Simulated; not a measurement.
# KI: from ε₂ to the dielectric constant ε∞

KI (space group Fm3̄m, No. 225), with a = 7.005 Å. The response was computed with PBEsol, from independent transitions between the bands, on a mesh of 8 × 8 × 8 k-points with the bands interpolated in between, with Gaussian lines of 0.17 eV full width.

All transitions between bands add to the electrons' share of the dielectric constant, ε∞, each weighted by the inverse of its energy.

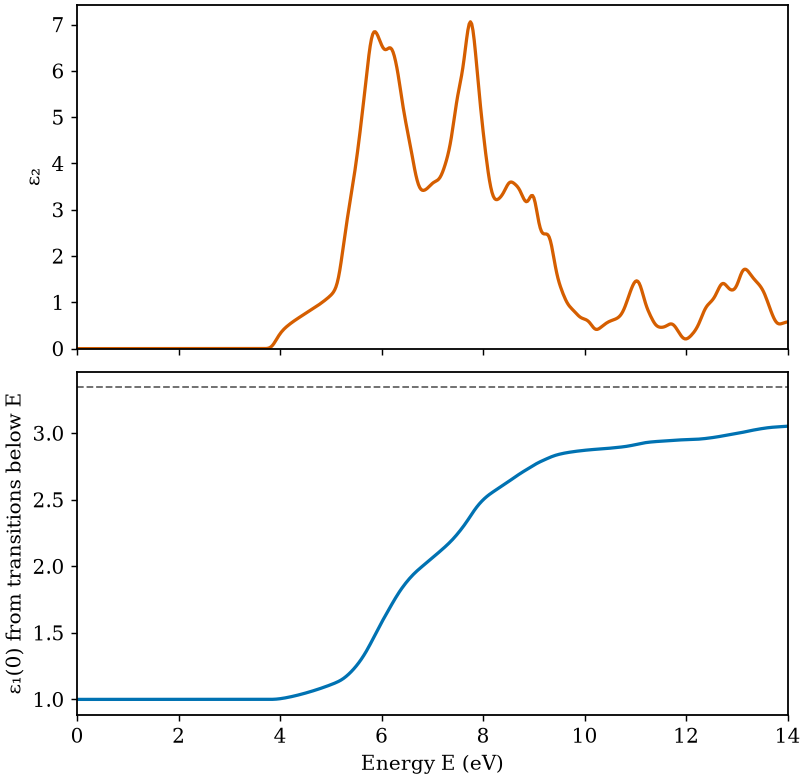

The lower curve adds up the transitions by ε₁(0) = 1 + (2/π) ∫ ε₂(E)/E dE, from zero to the energy on the axis. The dashed line marks where the run's own curve of ε₁ starts, 3.34. Half of what exceeds 1 is reached at 7.3 eV; transitions above 10 eV add 0.47. The integral ends at 3.05; the missing 0.29 belongs to transitions beyond the plot. Weighted with E instead of 1/E, the same integral counts electrons: up to 14 eV it comes to 7.3 electrons for each KI.

Local fields, left out here, as a rule lower ε∞. Excitons are missing, so measured absorption is stronger near its onset. PBEsol as a rule gives too small a gap, and with it too large a dielectric constant. Spin–orbit coupling, sizeable for I, isn't included.

Cost of the run (SCF, optical response and bands, PBEsol, KI, 2 atoms, k-mesh 6×6×6, cutoff 420 eV, dense mesh 8×8×8): 6.4 s of wall time on 4 threads of Intel Xeon at 2.60GHz (Ice Lake), shared host.
